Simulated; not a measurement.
# SiNi: starts and ends of a spin-polarised SCF

Aim: see which self-consistent states SiNi reaches from different starts at one fixed geometry, and which of them is lowest. We look at SiNi: its deposited structure (space group Pmmn), with 4 atoms per cell. Source: COD entry 2300377; the sample's temperature and pressure aren't taken into account.

Computed with an electronic-structure code (DFT PBE, PAW, plane waves, scalar-relativistic, unless a step's input says otherwise).

## Step 1: Starting point

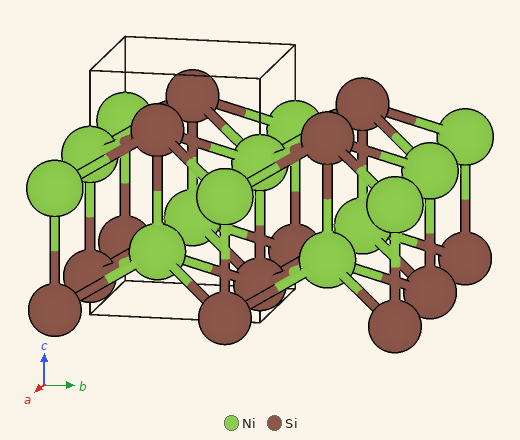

The starting structure, seen slightly off an axis (nickel green, silicon brown). 2×2×1 cells are drawn. Atoms on the faces are drawn again on the opposite ones.

As a file:

```cif
data_structure
_symmetry_space_group_name_H-M 'Pmmn:1'
_symmetry_Int_Tables_number 59
_cell_length_a 3.0266
_cell_length_b 3.2735
_cell_length_c 4.6978
_cell_angle_alpha 90.000
_cell_angle_beta 90.000
_cell_angle_gamma 90.000
_cell_volume 46.54
loop_
_atom_site_label
_atom_site_type_symbol
_atom_site_symmetry_multiplicity
_atom_site_Wyckoff_symbol
_atom_site_fract_x
_atom_site_fract_y
_atom_site_fract_z
_atom_site_occupancy
Ni1 Ni 2 a 0.50000 0.50000 0.34422 1
Si1 Si 2 a 0.50000 0.50000 0.84230 1
```

In tables a label like Si4 counts atoms in the order of input.yaml; a structure file may count by element.

First come: parallel moments, plain SCF; opposed moments +-, plain SCF; no spin polarisation; spin on, no moments given (the program may seed its own), plain SCF. Further starts follow from what these give.

A plain SCF has the search for lower states switched off and ends at the first converged state. 

The total moment includes the space between the atomic spheres.

## Step 2: Parallel moments, plain SCF

File input.yaml:

```yaml
crystal:
  lattice:
    - [3.02662, 0.0, 0.0]
    - [0.0, 3.2735, 0.0]
    - [0.0, 0.0, 4.69776]
  atoms:
    - { symbol: Ni, position: [0.5, 0.5, 0.34422], spin: 2.0 }
    - { symbol: Ni, position: [0.0, 0.0, 0.65578], spin: 2.0 }
    - { symbol: Si, position: [0.5, 0.5, 0.8423] }
    - { symbol: Si, position: [0.0, 0.0, 0.1577] }
magnetization:
  spin_polarized: true
hamiltonian:
  xc: pbe
  pseudopotentials: { kind: paw }
basis:
  ecutwfc: 420
kpoints:
  mp_grid: { grid: [8, 8, 6] }
scf:
  occupations: { method: fermi_dirac, width: 0.1 }
  lower_state_search: "off"
output:
  forces: true
  stress: true
```

Started as:

```
dft run input.yaml --threads 2 --pin off --max-ram 5120MiB --backend cpu --events-out ev --progress --plain --runs-dir out
```

The log of the run, cut to the lines that bear on the results:

```text
[...]
Pseudopotentials: kind: paw
Pseudopotential: Ni, paw, valence charge 18, recommended cutoff 420 eV (normal), Ni.paw
Pseudopotential: Si, paw, valence charge 4, recommended cutoff 420 eV (normal), Si.paw
Functional definition: PBE
[...]
Crystal: 4 atoms, lattice volume = 46.544 Å³
Basis set: ecut = 420 eV, 915 PW (Γ), exchange–correlation on 48×48×64 points (8 copies of the dense FFT grid, shifted against one another)
Bands: 29, of which v1, the nominal top of the filled ones, is band 22 counted from 1 (21 counted from 0)
Symmetry: 8 space group operations
Space group: Pmmn (ITA 59), of the structure as read, at distance tolerance 3.6e-5 Å
Magnetic group: BNS 59.405 (UNI 503), of the structure as read, at distance tolerance 3.6e-5 Å
k-points: 100 of 384
[...]
Starting moments: Σ|m| = 4 μB on 2 of 4 sites
[...]
SCF iter   1: F=—  HF=-12952.195506 eV  |F-HF|=—  |Δ(HF+E_count)|=         —  Δρ=1.95e-1 (↑1.07e-1 ↓1.95e-1)  dr2=4.36e0  dr2_m=9.58e0  M=0.485 μB ∫|m|=1.071 μB  β_m=0.30  ethr=3.10e-3  ⟨swp⟩=5.4  Hψ=22451  notcnv=0
[...]
spin=Collinear: Kerker preconditioning applied to the charge; magnetization (m = ρ↑ − ρ↓) channel mixes plain (no charge-response kernel on spin).
[...]
spin-set hold released at iteration 2 (the charge has settled, or the pull on large starting moments outlasts its swing): the magnetisation degrees of freedom join the quasi-Newton model from the next iteration; the mixer history was flushed
[...]
SCF iter  12: F=-12952.887875 eV  HF=-12952.887875 eV  |F-HF|=1.92e-9  |Δ(HF+E_count)|=  3.18e-10  Δρ=1.35e-6 (↑1.35e-6 ↓8.32e-7)  dr2=2.04e-9  dr2_m=3.71e-11  M=-0.000 μB ∫|m|=0.000 μB  ethr=1.05e-11  ⟨swp⟩=2.0  Hψ=16816  notcnv=0
WARN: the starting moments were not kept: the SCF closed with an absolute magnetisation of 4.9e-6 μB, where they sum to 4 μB in size (2 sites). That is at most 0.1 of that sum. Measured as dr2_m measures the in/out step, that magnetisation stands 1.7e-11 eV from none, at or under the [...]
SCF converged after 12 iterations
Magnetization: -0.0000 μB (22.0000 up, 22.0000 down)
Absolute magnetization: 0.0000 μB (∫|ρ↑−ρ↓|, with the PAW one-centre terms)
Spin contamination: 0.0000 ħ² per cell (⟨S²⟩ above its minimum at these occupations)
Per-site moments (μB) at R_I (Å): [(-1.530790131422024e-6, 0.9651923740799999), (-1.5307901314148686e-6, 0.96519237408), (8.84860554164513e-8, 0.9651923740799999), (8.848605539724595e-8, 0.96519237408)]
Free energy (F): -12952.887875 eV
[...]
E sigma→0 (E₀):  -12952.866812 eV
Entropy (-TS):   -0.042126 eV (-10.532 meV/atom)
Fermi energy:    15.720908 eV
[...]
--- Forces (eV/Å), atoms counted from 1 ---
  atom   1  Ni     0.00000000     0.00000000    -0.12305246
  atom   2  Ni    -0.00000000    -0.00000000     0.12305246
  atom   3  Si    -0.00000000    -0.00000000     0.13898005
  atom   4  Si     0.00000000     0.00000000    -0.13898005
[...]
--- Stress (GPa, compression-positive) ---
        0.830600       0.000000       0.000000
        0.000000       1.903773       0.000000
        0.000000       0.000000       1.024445
  P = ⅓ Tr σ = 1.2529 GPa (12.529 kbar)
```

It took 4.1 s on 2 threads of AMD EPYC 9R45 (Zen 5), shared host; peak memory 0.52 GiB.

Result: non-magnetic, no gap on the k-mesh.

## Step 3: Opposed moments +-, plain SCF

Edit input.yaml of step 2 so:

```diff
@@ -7,3 +7,3 @@
     - { symbol: Ni, position: [0.5, 0.5, 0.34422], spin: 2.0 }
-    - { symbol: Ni, position: [0.0, 0.0, 0.65578], spin: 2.0 }
+    - { symbol: Ni, position: [0.0, 0.0, 0.65578], spin: -2.0 }
     - { symbol: Si, position: [0.5, 0.5, 0.8423] }
@@ -25 +25,5 @@
   stress: true
+  write_density: true
+  write_potential: true
+  elf: true
+  volumetric_format: npy
```

Started as:

```
dft run input.yaml --threads 2 --pin off --max-ram 5120MiB --backend cpu --events-out ev --progress --plain --runs-dir out
```

The log of the run, cut to the lines that bear on the results:

```text
[... 12 lines as in an earlier run ...]
Symmetry: 4 space group operations
Space group: Pmm2 (ITA 25), of the structure as read, at distance tolerance 3.6e-5 Å
Magnetic group: BNS 59.408 (UNI 506), of the structure as read, at distance tolerance 3.6e-5 Å
k-points: 100 of 384 (time reversal used)
[... 6 lines as in an earlier run ...]
Starting moments: Σ|m| = 4 μB on 2 of 4 sites
Starting magnetic order: antiferromagnet; an inversion exchanges its spin sublattices: spin-degenerate at every k-point
[... 2 lines as in an earlier run ...]
SCF iter   1: F=—  HF=-12952.240933 eV  |F-HF|=—  |Δ(HF+E_count)|=         —  Δρ=1.52e-1 (↑1.52e-1 ↓1.52e-1)  dr2=4.06e0  dr2_m=8.88e0  M=-0.000 μB ∫|m|=1.038 μB  β_m=0.30  ethr=3.10e-3  ⟨swp⟩=5.1  Hψ=22500  notcnv=0  defer=4
[...]
[... 1 line as in an earlier run ...]
[...]
[... 1 line as in an earlier run ...]
[...]
SCF iter  14: F=-12952.887875 eV  HF=-12952.887875 eV  |F-HF|=9.75e-10  |Δ(HF+E_count)|=  1.16e-10  Δρ=8.98e-7 (↑8.98e-7 ↓6.96e-7)  dr2=9.64e-10  dr2_m=7.86e-12  M=-0.000 μB ∫|m|=0.000 μB  ethr=5.39e-12  ⟨swp⟩=4.9  Hψ=27673  notcnv=0
WARN: the starting moments were not kept: the SCF closed with an absolute magnetisation of 3.7e-6 μB, where they sum to 4 μB in size (2 sites). That is at most 0.1 of that sum. Measured as dr2_m measures the in/out step, that magnetisation stands 5.5e-12 eV from none, at or under the [...]
SCF converged after 14 iterations
Magnetization: -0.0000 μB (22.0000 up, 22.0000 down)
Absolute magnetization: 0.0000 μB (∫|ρ↑−ρ↓|, with the PAW one-centre terms)
Spin contamination: 0.0000 ħ² per cell (⟨S²⟩ above its minimum at these occupations)
Per-site moments (μB) at R_I (Å): [(-7.871294769606007e-7, 0.9651923740799999), (7.660602244246229e-7, 0.96519237408), (-2.409090187851935e-7, 0.9651923740799999), (2.4498852339402963e-7, 0.96519237408)]
Free energy (F): -12952.887875 eV
[...]
E sigma→0 (E₀):  -12952.866812 eV
Entropy (-TS):   -0.042126 eV (-10.532 meV/atom)
Fermi energy:    15.720914 eV
[... 31 lines left out: energy terms, forces, stress, bands ...]
```

Wall time 7.6 s (2 threads of AMD EPYC 9R45 (Zen 5), shared host); peak memory 0.53 GiB.

The run ends in the same state as step 2 (non-magnetic); it took 14 iterations.

## Step 4: No spin polarisation

File input.yaml:

```yaml
crystal:
  lattice:
    - [3.02662, 0.0, 0.0]
    - [0.0, 3.2735, 0.0]
    - [0.0, 0.0, 4.69776]
  atoms:
    - { symbol: Ni, position: [0.5, 0.5, 0.34422] }
    - { symbol: Ni, position: [0.0, 0.0, 0.65578] }
    - { symbol: Si, position: [0.5, 0.5, 0.8423] }
    - { symbol: Si, position: [0.0, 0.0, 0.1577] }
hamiltonian:
  xc: pbe
  pseudopotentials: { kind: paw }
basis:
  ecutwfc: 420
kpoints:
  mp_grid: { grid: [8, 8, 6] }
scf:
  occupations: { method: fermi_dirac, width: 0.1 }
  lower_state_search: "off"
output:
  forces: true
  stress: true
```

Started as:

```
dft run input.yaml --threads 2 --pin off --max-ram 5120MiB --backend cpu --events-out ev --progress --plain --runs-dir out
```

The log of the run, cut to the lines that bear on the results:

```text
[... 11 lines as in an earlier run ...]
Bands: 26, of which v1, the nominal top of the filled ones, is band 22 counted from 1 (21 counted from 0)
[... 8 lines as in an earlier run ...]
[...]
[... 2 lines as in an earlier run ...]
SCF iter   1: F=—  HF=-12952.889193 eV  |F-HF|=—  |Δ(HF+E_count)|=         —  Δρ=5.13e-3  dr2=4.02e-3  ethr=1.77e-3  ⟨swp⟩=5.2  Hψ=10707  notcnv=0
[...]
SCF iter   6: F=-12952.887875 eV  HF=-12952.887875 eV  |F-HF|=5.52e-8  |Δ(HF+E_count)|=   1.02e-7  Δρ=1.13e-5  dr2=7.37e-8  ethr=2.27e-10  ⟨swp⟩=3.7  Hψ=10322  notcnv=0
[...]
SCF converged after 6 iterations
Free energy (F): -12952.887875 eV
[...]
E sigma→0 (E₀):  -12952.866811 eV
Entropy (-TS):   -0.042127 eV (-10.532 meV/atom)
Fermi energy:    15.720906 eV
[... 26 lines left out: energy terms, forces, stress ...]
```

Run time: 1.1 s. Hardware: 2 threads of AMD EPYC 9R45 (Zen 5), shared host; peak memory 0.45 GiB.

Nothing new: the 6 iterations lead to the state found in step 2 (non-magnetic).

## Step 5: Spin on, no moments given (the program may seed its own), plain SCF

Edit input.yaml of step 4 so:

```diff
@@ -23 +23,7 @@
   stress: true
+  write_density: true
+  write_potential: true
+  elf: true
+  volumetric_format: npy
+magnetization:
+  spin_polarized: true
```

Started as:

```
dft run input.yaml --threads 2 --pin off --max-ram 5120MiB --backend cpu --events-out ev --progress --plain --runs-dir out
```

The log of the run, cut to the lines that bear on the results:

```text
band count auto-derived: 28 (N_el = 44.0; filled up to band 22; 27 by the electrons, moments and atoms)
[... 11 lines as in an earlier run ...]
Bands: 28, of which v1, the nominal top of the filled ones, is band 22 counted from 1 (21 counted from 0)
[... 8 lines as in an earlier run ...]
[...]
[... 2 lines as in an earlier run ...]
SCF iter   1: F=—  HF=-12953.647957 eV  |F-HF|=—  |Δ(HF+E_count)|=         —  Δρ=5.33e-2 (↑5.33e-2 ↓5.33e-2)  dr2=5.06e0  dr2_m=0.00e0  M=0.000 μB ∫|m|=0.000 μB  β_m=0.30  ethr=3.10e-3  ⟨swp⟩=4.9  Hψ=10617  notcnv=0
[...]
[... 1 line as in an earlier run ...]
[...]
SCF iter  13: F=-12952.887875 eV  HF=-12952.887875 eV  |F-HF|=9.94e-9  |Δ(HF+E_count)|=   3.33e-8  Δρ=3.82e-6 (↑3.82e-6 ↓3.82e-6)  dr2=2.72e-8  dr2_m=0.00e0  M=0.000 μB ∫|m|=0.000 μB  ethr=2.27e-10  ⟨swp⟩=8.7  Hψ=17744  notcnv=0
[...]
SCF converged after 13 iterations
Magnetization: 0.0000 μB (22.0000 up, 22.0000 down)
Absolute magnetization: 0.0000 μB (∫|ρ↑−ρ↓|)
Spin contamination: 0.0000 ħ² per cell (⟨S²⟩ above its minimum at these occupations)
Per-site moments (μB) at R_I (Å): [(0.0, 0.9651923740799999), (0.0, 0.96519237408), (0.0, 0.9651923740799999), (0.0, 0.96519237408)]
Free energy (F): -12952.887875 eV
[...]
E sigma→0 (E₀):  -12952.866812 eV
Entropy (-TS):   -0.042127 eV (-10.532 meV/atom)
Fermi energy:    15.720915 eV
[... 31 lines left out: energy terms, forces, stress, bands ...]
```

Wall time 2.9 s (2 threads of AMD EPYC 9R45 (Zen 5), shared host); peak memory 0.52 GiB.

The run ends in the same state as step 2 (non-magnetic); it took 13 iterations.

## Step 6: Parallel moments scaled by 1.5, plain SCF

Edit input.yaml of step 5 so:

```diff
@@ -6,6 +6,8 @@
   atoms:
-    - { symbol: Ni, position: [0.5, 0.5, 0.34422] }
-    - { symbol: Ni, position: [0.0, 0.0, 0.65578] }
+    - { symbol: Ni, position: [0.5, 0.5, 0.34422], spin: 3.0 }
+    - { symbol: Ni, position: [0.0, 0.0, 0.65578], spin: 3.0 }
     - { symbol: Si, position: [0.5, 0.5, 0.8423] }
     - { symbol: Si, position: [0.0, 0.0, 0.1577] }
+magnetization:
+  spin_polarized: true
 hamiltonian:
@@ -27,3 +29 @@
   volumetric_format: npy
-magnetization:
-  spin_polarized: true
```

Started as:

```
dft run input.yaml --threads 2 --pin off --max-ram 5120MiB --backend cpu --events-out ev --progress --plain --runs-dir out
```

The log of the run, cut to the lines that bear on the results:

```text
[... 11 lines as in an earlier run ...]
Bands: 30, of which v1, the nominal top of the filled ones, is band 22 counted from 1 (21 counted from 0)
[... 10 lines as in an earlier run ...]
Starting moments: Σ|m| = 6 μB on 2 of 4 sites
[... 2 lines as in an earlier run ...]
SCF iter   1: F=—  HF=-12950.345376 eV  |F-HF|=—  |Δ(HF+E_count)|=         —  Δρ=2.59e-1 (↑1.81e-1 ↓2.59e-1)  dr2=3.55e0  dr2_m=2.05e1  M=0.737 μB ∫|m|=1.499 μB  β_m=0.30  ethr=3.10e-3  ⟨swp⟩=5.7  Hψ=23739  notcnv=0
[...]
[... 1 line as in an earlier run ...]
[...]
spin-set hold released at iteration 8 (site moments contracting): the magnetisation degrees of freedom join the quasi-Newton model from the next iteration; the mixer history was flushed
[...]
SCF iter  18: F=-12952.887875 eV  HF=-12952.887875 eV  |F-HF|=3.64e-11  |Δ(HF+E_count)|=  1.06e-10  Δρ=1.71e-7 (↑1.71e-7 ↓1.42e-7)  dr2=3.59e-11  dr2_m=9.74e-13  M=0.000 μB ∫|m|=0.000 μB  ethr=1.18e-12  ⟨swp⟩=4.0  Hψ=28018  notcnv=0
WARN: the starting moments were not kept: the SCF closed with an absolute magnetisation of 1.2e-6 μB, where they sum to 6 μB in size (2 sites). That is at most 0.1 of that sum. Measured as dr2_m measures the in/out step, that magnetisation stands 1.4e-13 eV from none, at or under the [...]
SCF converged after 18 iterations
Magnetization: 0.0000 μB (22.0000 up, 22.0000 down)
Absolute magnetization: 0.0000 μB (∫|ρ↑−ρ↓|, with the PAW one-centre terms)
Spin contamination: 0.0000 ħ² per cell (⟨S²⟩ above its minimum at these occupations)
Per-site moments (μB) at R_I (Å): [(-8.95732005749552e-8, 0.9651923740799999), (-8.957320041717936e-8, 0.96519237408), (1.3568965760528031e-7, 0.9651923740799999), (1.3568965760644565e-7, 0.96519237408)]
Free energy (F): -12952.887875 eV
[...]
E sigma→0 (E₀):  -12952.866812 eV
Entropy (-TS):   -0.042126 eV (-10.532 meV/atom)
Fermi energy:    15.720915 eV
[... 31 lines left out: energy terms, forces, stress, bands ...]
```

It took 5.6 s on 2 threads of AMD EPYC 9R45 (Zen 5), shared host; peak memory 0.54 GiB.

This is the state of step 2 again (non-magnetic), after 18 iterations.

## Step 7: The runs side by side

```tsv
step	iterations	state	moments of Ni1 Ni2 (μB)	total (μB)	gap (eV)	pressure (GPa)	above lowest (meV/atom)
2	12	1	0.00 0.00	0.00	none	1.3	0.0
3	14	1	0.00 0.00	0.00	none	1.3	0.0
4	6	1	0.00 0.00	0.00	none	1.3	0.0
5	13	1	0.00 0.00	0.00	none	1.3	0.0
6	18	1	0.00 0.00	0.00	none	1.3	0.0
```

States are numbered from the lowest. Starts by step: 2 parallel moments, plain SCF; 3 opposed moments +-, plain SCF; 4 no spin polarisation; 5 spin on, no moments given (the program may seed its own), plain SCF; 6 parallel moments scaled by 1.5, plain SCF.

The 5 runs of this session took 21 s in all, from 1.1 s to 7.6 s each.

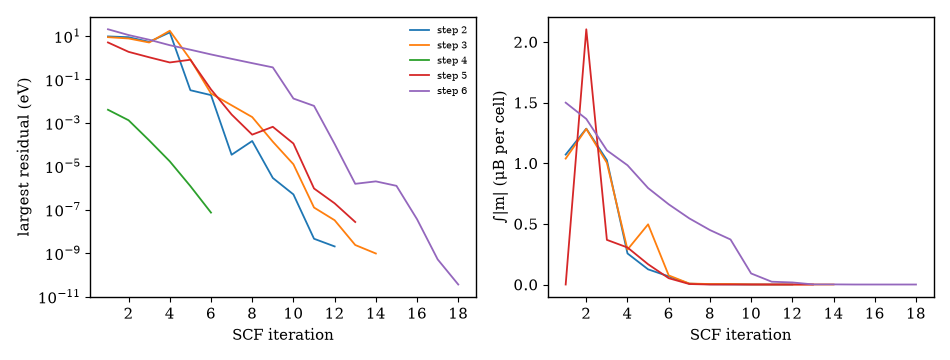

Residual and absolute moment along the iterations.

## Step 8: Results

```
         quantity                    value
  distinct states  1 from 5 converged runs
     lowest state             non-magnetic
     total moment         0.00 μB per cell
gap on the k-mesh                     none
         pressure                  1.3 GPa
    largest force               0.139 eV/Å
```

5 runs converged, all to one state. Spin polarisation gains nothing here: every starting moment dies out; orders that need a larger cell weren't tried. These are lowest states among those tried, not proven ground states.
